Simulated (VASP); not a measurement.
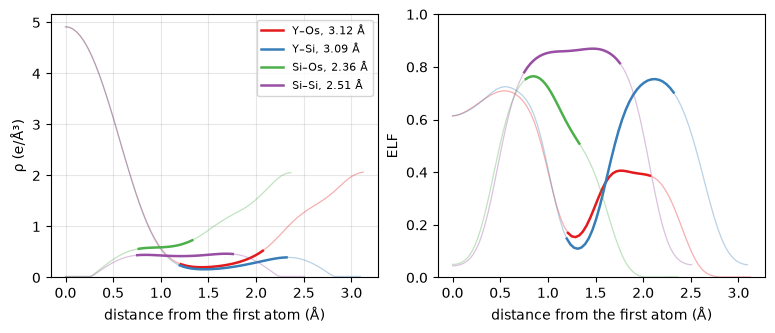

*Y4Si8Os7 (cell with a defect). Valence charge density (pseudo) and electron localisation function along straight lines between neighbouring atoms. Thin, pale parts lie inside the atomic spheres.*

Not relaxed (largest force 1.4 eV/Å); computed pressure about −4 GPa in this cell.

Theory: Kohn-Sham DFT of a periodic cell, PBE, VASP PAW PBE potentials, recommended in VASP.

Core electrons are frozen (PAW), and the valence fields are smoothed inside the atomic spheres.

```xyz
19
Lattice="0.0000 8.3624 0.0000 8.3624 0.0000 0.0000 2.0906 2.0906 -4.8990" Properties=species:S:1:pos:R:3 pbc="T T T"
Y     8.3592    8.3785   -0.0381
Y     6.2976    2.0853   -4.8265
Y     2.0747    6.3296   -4.8060
Y     4.1790    4.1226   -0.1187
Os    2.0459    4.1529   -2.4015
Os    2.3005    8.5840   -2.4523
Os    6.2944    4.1942   -2.4250
Os    8.3628    2.1280   -2.4109
Os    4.2335    6.3207   -2.4818
Os    6.2779    8.3213   -2.4769
Os    8.3550    6.2806   -2.4634
Si    1.9901    2.1568   -1.0729
Si    4.1696    4.1264   -3.4584
Si    6.1964    2.0649   -1.3763
Si    8.3505    4.1795   -3.6986
Si    2.1220    6.3777   -1.3878
Si    4.2861    8.3435   -3.7830
Si    6.2822    6.2733   -1.1954
Si    8.4579    8.4081   -3.5544
```

Question: What can be read from the curves?

Answer: Y–Os (3.12 Å): the density is about 0.21 e/Å³ at the midpoint; the ELF is about 0.35 at the midpoint (no localised pair shows between them).
Y–Si (3.09 Å): the density is about 0.17 e/Å³ at the midpoint; the ELF peaks at about 0.75 in the valence shell of Si, 1.0 Å from its nucleus, and drops to about 0.10 between the two atoms.
Si–Os (2.36 Å): ρ at the midpoint is about 0.63 e/Å³; the ELF peaks at about 0.75 in the valence shell of Si, 0.9 Å from its nucleus, and is about 0.60 at the midpoint.
Si–Si (2.51 Å): ρ at the midpoint is about 0.42 e/Å³; the ELF peaks at about 0.85 between the atoms.

Cost: the PBE single point behind this (19 atoms in its input) took 17 min of wall time on one MPI rank of Intel Xeon 6975P-C (Granite Rapids). The command was `mpirun -np 1 vasp_std > vasp.out`. The host was shared with other jobs, which can slow a run.
